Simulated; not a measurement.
# How Ag2O absorbs and reflects light, part 2 of 2

What colour and refractive index does Ag2O have at this level of theory? The cell comes from an older database entry, whose edges can differ from later determinations, mostly by under a per cent.

DFT, PBE, plane-wave PAW, default files, scalar-relativistic, independent-particle optical response without local fields.

So far. Step 2 (Ground state and bands): There are states at the Fermi level within the smearing, so the occupations stay smeared and the carriers get a Drude term. The cell is left with a pressure of 4.9 GPa, as it stands unrelaxed at this level.

The database entry behind the starting cell is an old determination (1922), so it need not match the best structure at ambient conditions.

## 3. Spectrum (continued)

Table of Re ε, any direction by photon energy:

```csv
photon energy (eV),"Re ε, any direction"
2,10.9
4,4.07
6,0.405
8,0.0953
10,0.811
12,0.795
14,1.09
16,1.02
18,0.753
20,0.995
```

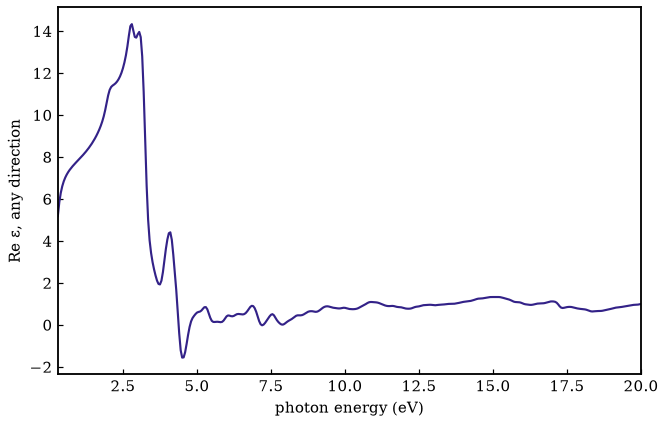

Re ε, any direction against photon energy.

Values under 1 per cm are given as 1. Table of absorption coefficient, any direction by photon energy:

```csv
photon energy (eV),"absorption coefficient, any direction (1/cm)"
1,586
2,17575
3,3.5e5
4,6.1e5
5,7.6e5
6,7.9e5
7,8.9e5
8,8.6e5
9,7.5e5
10,7.6e5
11,7.4e5
12,8.3e5
13,7.5e5
14,6.8e5
15,7.6e5
16,9.8e5
17,9.6e5
18,1.1e6
19,8.0e5
20,7.0e5
```

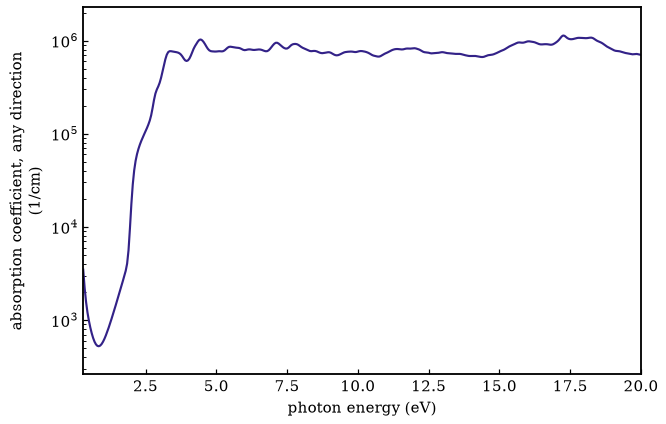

Absorption coefficient, any direction, plotted against photon energy.

Refractive index n and extinction k against photon energy:

```csv
photon energy (eV),n,k
1,2.80,0.00579
2,3.31,0.0867
3,3.90,1.16
4,2.52,1.51
5,1.69,1.51
6,1.45,1.30
7,1.49,1.26
8,1.10,1.05
9,1.14,0.821
10,1.17,0.752
11,1.23,0.660
12,1.12,0.681
13,1.12,0.570
14,1.15,0.482
15,1.26,0.501
16,1.18,0.605
17,1.19,0.555
18,1.05,0.583
19,0.969,0.415
20,1.06,0.347
```

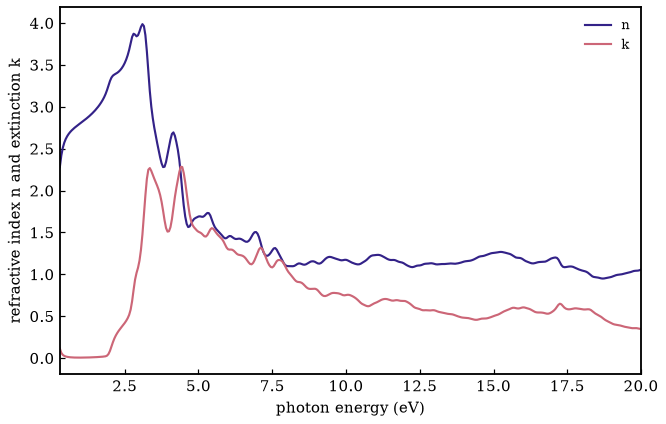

Refractive index n and extinction k, plotted against photon energy.

The loss function −Im 1/ε at q → 0, any direction has structure finer than the step of the table below, so its rows give means over 1 eV, whole bins alone (the curve runs from 0.3 to 20 eV). Peaks (eV: height): 10.4: 0.517, 12.2: 0.551, 18.6: 0.711.

Table of loss function −Im 1/ε at q → 0, any direction by energy loss; means over each step:

```csv
energy loss (eV),"loss function −Im 1/ε at q → 0, any direction"
1,7.7e-4
2,0.00768
3,0.0381
4,0.0998
5,0.185
6,0.254
7,0.302
8,0.411
9,0.474
10,0.479
11,0.452
12,0.512
13,0.506
14,0.458
15,0.385
16,0.462
17,0.482
18,0.603
19,0.645
```

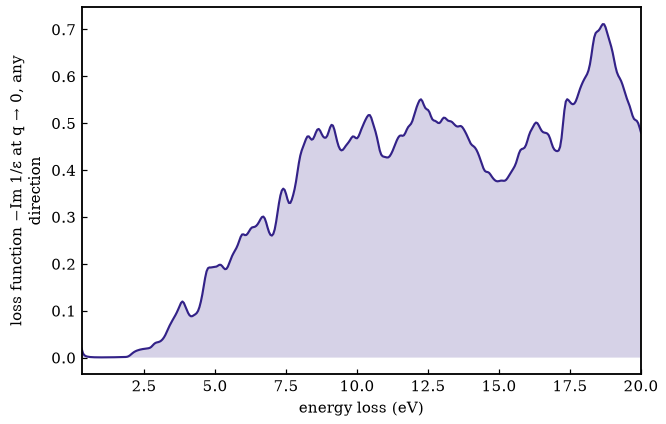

Loss function −Im 1/ε at q → 0, any direction, plotted against energy loss.

From ε follow the optical constants at some laser and lamp lines:

```csv
wavelength (nm),n,k,R (%),1/α
1064,2.85,0.007,23.1,13 µm
800,2.98,0.012,24.7,5.4 µm
633,3.26,0.056,28.2,904 nm
450,3.84,0.693,35.7,52 nm
365,3.01,2.236,42.9,13 nm
308,2.57,1.539,32.0,16 nm
193,1.42,1.228,22.9,13 nm
```

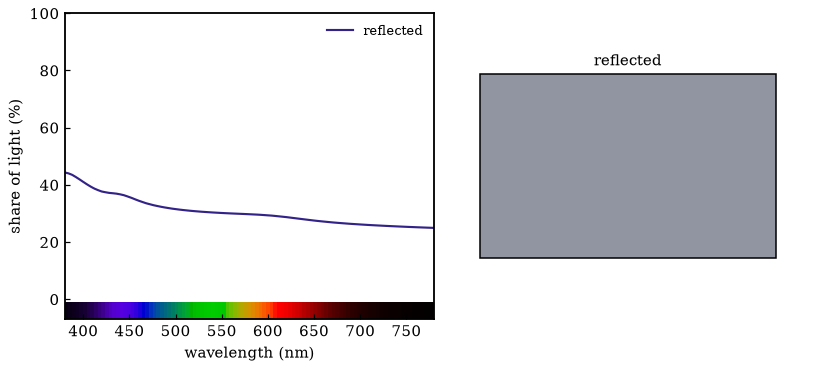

Light reflected across the visible range, with the colour that it makes of daylight (sRGB).

A polished face would reflect 30 % of daylight and look faintly blue (CIE x = 0.298, y = 0.310 under D65).

## 4. Summary of results

| Property | Result |
| --- | --- |
| gap on the path | 0 eV |
| main peak of the optical conductivity above 1 eV, first axis | 3.27 eV |
| Drude plasma energy, first axis | 0.411 eV |

In words: At this level (PBE, independent particles) Ag2O is a semimetal or has a tiny gap, with few carriers whose number hangs on mesh and smearing, and a Drude plasma energy of 0.4 eV; it reflects 30 % at 550 nm. Along x the bare Drude plasma energy is 0.4 eV; Re ε first rises through zero at 0.15 eV, far lower, because interband transitions screen the carriers. Im ε is 3.6 there, so the loss peak at that energy is weak. A polished face would reflect 30 % of daylight and look faintly blue (CIE x = 0.298, y = 0.310 under D65). In the base run ε includes the program's bounded estimate of what the bands above those summed add. The carriers' damping of 0.03 eV is typed, not computed; at 0.8 eV the carriers give 28 % of Im ε along the first axis; the rest comes from the sum over bands, which at low energy also holds close bands and the noise of the mesh. The run has no spin polarisation; magnetic order or correlation, untested here, could change the spectrum. The gap is so small that the smearing puts carriers across it; at a true gap they would be absent, and excitons are missing too. The Fermi-Dirac width of 0.05 eV acts as an electron temperature of 580 K in the carriers' term.

Wall times in the study that this comes from, which may hold more runs than are used here (PBE, Ag2O, 6 atoms, k-mesh 5×5×5, cutoff 420 eV), all on 4 threads of Intel Xeon Platinum 8488C (Sapphire Rapids), shared host:

| run | dense mesh | wall time |
| --- | --- | --- |
| SCF and bands | – | 11 s |
| SCF and optical response | 6×6×6 | 38 s |

[Logs are printed without paths, hosts, clocks, repeated set-up lines and the standing remarks that a program may print on its own settings, such as how far it seeks lower states.]

[Hosts, paths, dates, database ids (printed as entryN), source tags and the programs' standing remarks are cut or masked in the printed files.]
